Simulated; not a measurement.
## TiO: single-point calculation

The run: single-point calculation of TiO (C2/m, 10 atoms in the cell). Method and program: DFT PBE, scalar-relativistic, plane waves, PAW, no spin polarisation.

The structure derives from an entry of the Crystallography Open Database. Figures and captions count atoms from 1; the log counts them from 0 in places.

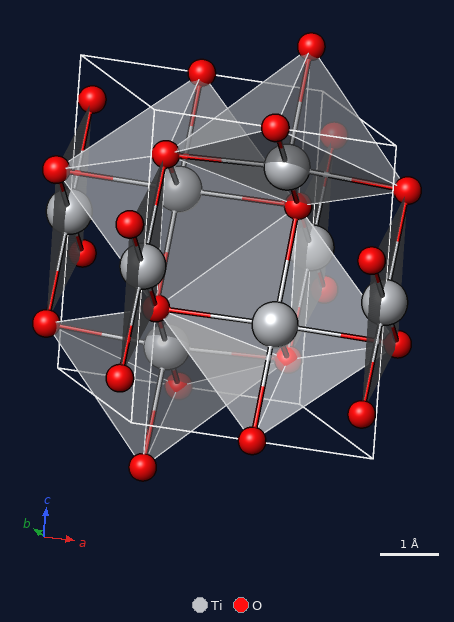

Figure 1. The input geometry (polyhedral view of the cell of the calculation, seen slightly off an axis; polyhedra are completed across the faces of the cell).

Input file
```yaml
crystal:
  lattice:
    - [0.0, -4.301462114, 0.0]
    - [-4.8497894911, 2.150731057, 0.0]
    - [1.8314508224, 0.0, -5.7980324997]
  atoms:
    - { symbol: Ti, position: [0.0, 0.0, 0.5] }
    - { symbol: Ti, position: [0.664, 0.328, 0.836] }
    - { symbol: Ti, position: [0.336, 0.672, 0.164] }
    - { symbol: Ti, position: [0.66, 0.32, 0.3334] }
    - { symbol: Ti, position: [0.34, 0.68, 0.6666] }
    - { symbol: O, position: [0.819, 0.638, 0.676] }
    - { symbol: O, position: [0.181, 0.362, 0.324] }
    - { symbol: O, position: [0.835, 0.67, 0.181] }
    - { symbol: O, position: [0.165, 0.33, 0.819] }
    - { symbol: O, position: [0.5, 0.0, 0.0] }
basis:
  ecutwfc: 420
  fft_grid_basis: typed
kpoints:
  mp_grid: { grid: [8, 8, 6] }
hamiltonian:
  xc: pbe
scf:
  occupations: { method: gaussian, width: 0.05 }
output:
  forces: true
  stress: true
  eigenvalues: true
  bader: true
  write_density: true
  volumetric_format: npy
  elf: true
```

Hardware: 2 threads of Intel Xeon @ 2.50GHz (Skylake/Cascade Lake), 189 GiB of memory available, shared host.

Command:
```bash
dft run input.yaml --threads 2 --pin off --max-ram 4096MiB --backend cpu --events-out ev --progress --plain --runs-dir out
```

Output
```
Engine: dft, x86_64-unknown-linux-gnu
Pseudopotentials: kind: paw
Pseudopotential: Ti, paw, valence charge 12, recommended cutoff 420 eV (normal), Ti.paw
Pseudopotential: O, paw, valence charge 6, recommended cutoff 420 eV (normal), O.paw
Functional definition: PBE
  parameter kappa = 0.804
  parameter beta = 0.06672455060314922
  exchange = pbe_x(kappa = kappa, mu = beta*pi^2/3)
  correlation = pbe_c(beta = beta)
Crystal: 10 atoms, lattice volume = 120.954 Å³
Basis set: ecut = 420 eV, 2367 PW (Γ), exchange–correlation on 60×72×90 points (8 copies of the dense FFT grid, shifted against one another)
Bands: 55, of which v1, the nominal top of the filled ones, is band 45 counted from 1 (44 counted from 0)
Symmetry: 4 space group operations
Space group: C2/m (ITA 12), of the structure as read, at distance tolerance 4.9e-5 Å
k-points: 114 of 384
Non-local potential: Ti, projectors of the file, l = 0: 3, l = 1: 2, l = 2: 3, l = 3: 1
Non-local potential: O, projectors of the file, l = 0: 2, l = 1: 2, l = 2: 1
PAW form: soft (Blöchl's): semilocal exchange-correlation on the pseudo side does not see the compensation charge
PAW one-centre angular grid: Ti, 590 points (default); XC on 64 Gauss nodes
PAW one-centre angular grid: O, 110 points (default); XC on 64 Gauss nodes
Initial density: superposition of atomic densities (neutral atoms: chi_scale 0, normalization atom), corrected by the library's trained network
Initial wavefunctions: pseudopotential atomic-orbital guess
Functional: x = pbe(κ = 0.804, μ = 0.2195149727645171), c = pbe(β = 0.06672455060314922)
SCF iter   1: F=—  HF=-15347.167789 eV  |F-HF|=—  |Δ(HF+E_count)|=         —  Δρ=1.20e-2  dr2=3.34e-1  ethr=1.77e-3  ⟨swp⟩=5.2  Hψ=23628  notcnv=0
preconditioner: auto → LDOS  [metal: Δε(μ)=0.001 eV  Ē_g=8.794 eV  σ=0.050 eV  W_gap=0.01  n_scr=36 (ndim 8)  ℏωp=23.9 eV  f_vac=0.025  D(μ)=4.63/eV (n_scr^D=38)  β→1.0]
SCF iter   2: F=—  HF=-15347.172903 eV  |F-HF|=—  |Δ(HF+E_count)|=   5.11e-3  Δρ=1.25e-2  dr2=4.00e-1  ethr=3.71e-4  ⟨swp⟩=2.7  Hψ=10010  notcnv=0  defer=442
SCF iter   3: F=—  HF=-15347.142206 eV  |F-HF|=—  |Δ(HF+E_count)|=   3.07e-2  Δρ=1.15e-3  dr2=1.97e-3  ethr=3.71e-4  ⟨swp⟩=2.3  Hψ=7134  notcnv=0  defer=442
SCF iter   4: F=—  HF=-15347.142408 eV  |F-HF|=—  |Δ(HF+E_count)|=   2.02e-4  Δρ=3.96e-4  dr2=1.92e-4  ethr=2.19e-6  ⟨swp⟩=2.0  Hψ=8053  notcnv=0  defer=441
SCF iter   5: F=—  HF=-15347.142392 eV  |F-HF|=—  |Δ(HF+E_count)|=   1.59e-5  Δρ=8.62e-5  dr2=6.16e-6  ethr=2.13e-7  ⟨swp⟩=2.0  Hψ=8124  notcnv=0  defer=441
SCF iter   6: F=—  HF=-15347.142421 eV  |F-HF|=—  |Δ(HF+E_count)|=   2.92e-5  Δρ=2.96e-5  dr2=1.04e-6  ethr=6.84e-9  ⟨swp⟩=2.0  Hψ=9109  notcnv=0  defer=441
SCF iter   7: F=-15347.142421 eV  HF=-15347.142422 eV  |F-HF|=3.75e-8  |Δ(HF+E_count)|=   8.28e-8  Δρ=7.23e-6  dr2=6.50e-8  ethr=1.11e-10  ⟨swp⟩=11.8  Hψ=28388  notcnv=0
SCF 1 converged in 7 iterations: F = -15347.142421 eV  dr2 = 6.50e-8
  greatest PAW one-centre occupation: 0.999 electrons in one spin orbital (limit 2), on the Ti atom at site 2 (counted from 0), in its partial waves of l = 0
```

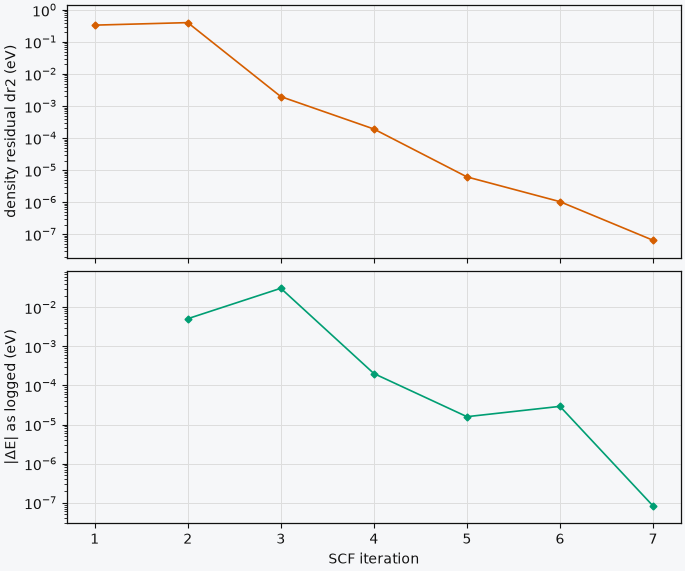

Figure 2. Convergence of the self-consistent field: density residual dr2 and size of the energy change against the SCF iteration. The residual falls almost steadily, with no more than small rises.

```
SCF converged after 7 iterations
Free energy (F): -15347.142421 eV
Harris-Foulkes:  -15347.142422 eV  (|F-HF|=3.75e-8)
Internal energy: -15347.135660 eV  (E = F + TS)
E sigma→0 (E₀):  -15347.139041 eV
Entropy (-TS):   -0.006761 eV (-0.676 meV/atom)
Fermi energy:    12.705035 eV
--- Per-component energies (eV) ---
  E_band       = -838.951975
  E_kinetic    = 2226.087121
  E_local      = -5847.551417  (includes V_loc(G=0)·N_el)
  E_nonlocal   = 277.217198
  E_hartree    = 2305.720361
  E_xc         = -855.001753
  E_vxc        = -1079.070895  (∫ρ·V_xc dr)
  E_paw        = -6024.770657  (= ΣΔE_a)
  E_vpaw       = -1027.087894  (= ΣTr[D̂ρ^β])
  E_aug_tail   = 0.012654  (compensation charges beyond the density's cutoff)
  E_ewald      = -7428.849167
  E_smearing   = -0.006761  (= −TS)
  E_closure    = 0.000000  (closes the sum)
  Σ components = -15347.142421   (vs F -15347.142421, Δ=0.00e0)
--- Forces (eV/Å), atoms counted from 1 ---
  atom   1  Ti     0.00000000     0.00000000     0.00000000
  atom   2  Ti     0.74870734     0.00000000    -0.16674179
  atom   3  Ti    -0.74870734     0.00000000     0.16674179
  atom   4  Ti     0.52676342     0.00000000     0.47718905
  atom   5  Ti    -0.52676342     0.00000000    -0.47718905
  atom   6  O     -0.86176503     0.00000000     1.06589924
  atom   7  O      0.86176503     0.00000000    -1.06589924
  atom   8  O      0.51299313     0.00000000     0.24137065
  atom   9  O     -0.51299313     0.00000000    -0.24137065
  atom  10  O      0.00000000     0.00000000     0.00000000
  max |Σ_I F_I| component: 1.11e-16 eV/Å
--- Stress (GPa, compression-positive) ---
      -17.807684       0.000000      -0.787822
        0.000000     -15.220014       0.000000
       -0.787821       0.000000     -18.243850
  P = ⅓ Tr σ = -17.0905 GPa (-170.905 kbar)
--- Band table (eV; the first three rows and the last of 114) ---
  k-point 0: bands = ["-45.2110", "-45.1807", "-45.0464", "-45.0294", "-44.6611", "-21.7062", "-21.6733", "-21.6353", "-21.5253", "-21.4728", "-21.4052", "-21.3841", "-21.3833", "-21.3455", "-21.2763", "-21.1652", "-21.0753", "-21.0611", "-20.9984", "-20.5545", "-7.8515", "-7.2756", "-7.2445", "-7.1333", "-6.2729", "5.6015", "5.9459", "6.0250", "6.1067", "6.2211", "6.6097", "6.7128", "6.8052", "7.3016", "7.3659", "7.3770", "7.7822", "8.3164", "8.4668", "8.8634", "9.9807", "10.8317", "12.2498", "12.3034", "12.4956", "12.5644", "12.8789", "13.3710", "13.5317", "13.6581", "13.6817", "13.8623", "14.0491", "14.2861", "14.4073"]
  k-point 1: bands = ["-45.2099", "-45.1813", "-45.0473", "-45.0289", "-44.6611", "-21.6950", "-21.6653", "-21.6333", "-21.5307", "-21.4698", "-21.4053", "-21.4048", "-21.3721", "-21.3403", "-21.2712", "-21.1694", "-21.0859", "-21.0681", "-20.9981", "-20.5546", "-7.8117", "-7.3162", "-7.2334", "-7.1318", "-6.2884", "5.6807", "5.9934", "6.0470", "6.1448", "6.3104", "6.6033", "6.7231", "6.7272", "7.2027", "7.3452", "7.4844", "7.7172", "8.2206", "8.3027", "8.7800", "10.1178", "10.9704", "12.2624", "12.2939", "12.4448", "12.6619", "12.9293", "13.3706", "13.3987", "13.6028", "13.7114", "13.9938", "14.0707", "14.1334", "14.3222"]
  k-point 2: bands = ["-45.2075", "-45.1827", "-45.0491", "-45.0282", "-44.6611", "-21.6701", "-21.6483", "-21.6288", "-21.5407", "-21.4651", "-21.4300", "-21.4038", "-21.3744", "-21.3248", "-21.2561", "-21.1840", "-21.1049", "-21.0848", "-20.9972", "-20.5548", "-7.7066", "-7.4065", "-7.2344", "-7.1217", "-6.3196", "5.8782", "6.0885", "6.1018", "6.2869", "6.4027", "6.5922", "6.6563", "6.7392", "7.0149", "7.3206", "7.5585", "7.6713", "7.8771", "8.1254", "8.6057", "10.3250", "11.2779", "12.2055", "12.3323", "12.3604", "12.8808", "12.9466", "13.3827", "13.3902", "13.4935", "13.7765", "13.8016", "14.0797", "14.1382", "14.2571"]
  k-point 113: bands = ["-45.1925", "-45.1923", "-45.0398", "-45.0396", "-44.6631", "-21.6801", "-21.6741", "-21.6592", "-21.6201", "-21.5431", "-21.4623", "-21.3610", "-21.3514", "-21.2484", "-21.2274", "-21.1466", "-21.1099", "-21.0844", "-21.0574", "-20.5456", "-7.1830", "-7.1153", "-7.1041", "-6.9824", "-6.3744", "5.3733", "5.3942", "5.4760", "5.5640", "5.7557", "6.0965", "6.4398", "6.5176", "6.7987", "6.8851", "6.9650", "7.3004", "7.4344", "7.5423", "8.9477", "11.2046", "11.8133", "12.1553", "12.2826", "13.0708", "13.3667", "13.6363", "13.7026", "13.7954", "13.8094", "13.8556", "13.9885", "14.0129", "14.1483", "14.4496"]
--- Bader charges: 10 sites ---
  site symbol  charge [e]  shift [e]
     0     Ti      1.0013     0.0002
     1     Ti      1.4944     0.0001
     2     Ti      1.4944     0.0001
     3     Ti      1.4161     0.0004
     4     Ti      1.4161     0.0004
     5      O     -1.3772     0.0000
     6      O     -1.3772     0.0000
     7      O     -1.3761     0.0003
     8      O     -1.3761     0.0003
     9      O     -1.3160     0.0001
  estimated error of the sums over rays = 6.5e-4 e
```

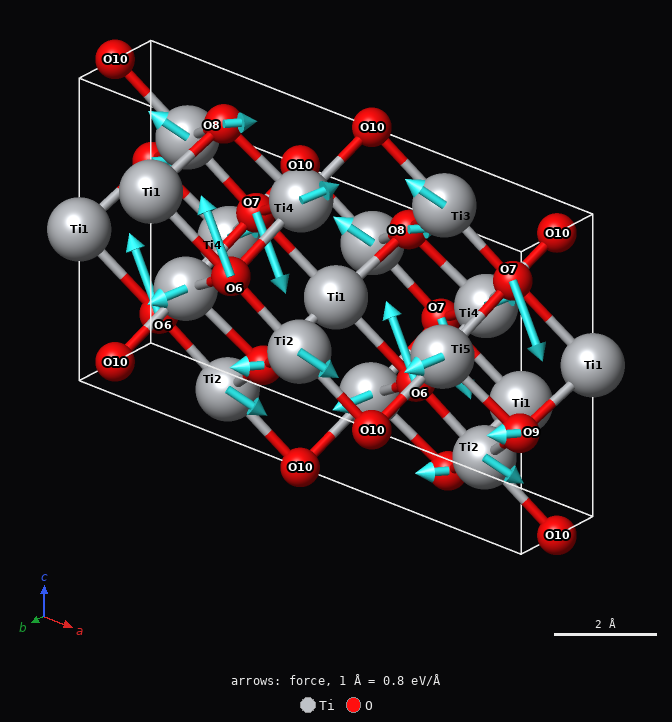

Figure 3. Forces on the atoms as teal arrows (ball-and-stick view of the cell 2 times as large as that of the calculation, set on its symmetry axes, seen at an oblique angle; atoms are numbered from 1 in the order of the input). The largest act on O6, O7 (1.37 eV/Å); Ti2, Ti3 (0.77 eV/Å); Ti4, Ti5 (0.71 eV/Å); O8, O9 (0.57 eV/Å). The geometry is not a stationary point of this energy.

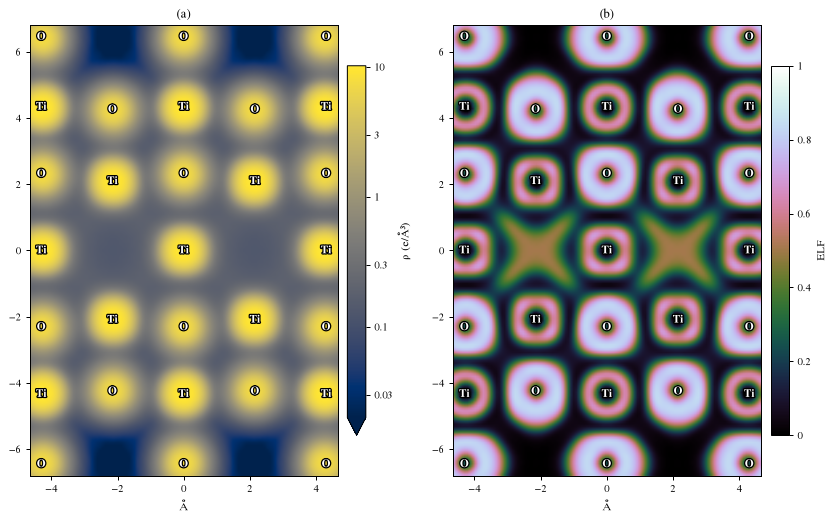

Figure 4. (a) valence electron density; (b) electron localisation function on the (101) plane of the conventional cell. Atoms in the plane: Ti and O. Ti–O (2.02 Å): the density is about 0.57 e/Å³ at the midpoint; the ELF is about 0.15 at the midpoint (no shared pair; the contact is polar). Ti–O (2.12 Å): the density is about 0.45 e/Å³ at the midpoint; the ELF is about 0.15 at the midpoint (no shared pair; the contact is polar). Ti–O (2.15 Å): ρ at the midpoint is about 0.41 e/Å³; the ELF is about 0.15 at the midpoint; no shared pair; the contact is polar. Ti–O (2.32 Å): ρ at the midpoint is about 0.27 e/Å³; the ELF is about 0.10 at the midpoint; a polar contact without a shared pair, in a metal. Away from the nuclei the density in this plane falls to 0.01 e/Å³ at its lowest. The strong features right at Ti lie inside the PAW spheres (semicore, d or f shells) and say nothing about bonding. In a PAW calculation such maps are meaningful between the atoms, not at the nuclei.

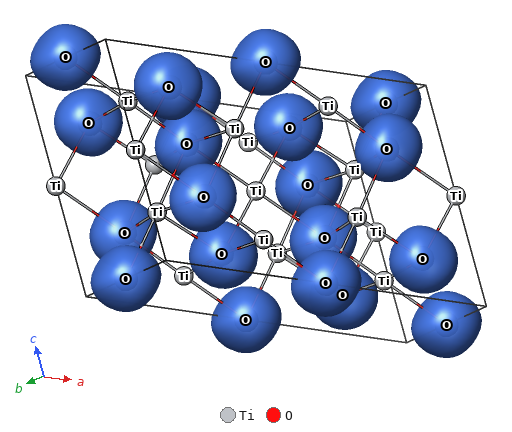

Figure 5. Isosurface of the electron localisation function at 0.65 (blue), seen at an oblique angle. Only the valence region is drawn (cores and ρ < 0.01 e/Å³ removed). Sticks mark near contacts. The outline is the cell set on symmetry axes. Values along the shortest contacts: Ti–O (2.02 Å): the ELF is about 0.15 at the midpoint; a polar contact without a shared pair, in a metal. Ti–O (2.11 Å): the ELF is about 0.15 at the midpoint; a polar contact without a shared pair, in a metal.

Summary

| quantity | value |
| --- | --- |
| outcome | converged |
| space group (tolerance 0.01 Å) | C2/m (12) |
| electrons treated | 90 |
| free energy | −15347.1424 eV |
| Fermi energy | 12.705 eV |
| gap on the k-point mesh | none (metallic) |
| pressure | −17.09 GPa |
| largest force (length of the vector) | 1.371 eV/Å |
| wall time | 2.8 min (CPU time 5.2 min) |
| peak memory | 0.78 GiB |

Notes

The cell is under a tension of 17.1 GPa at this level, so it is not at its equilibrium volume.
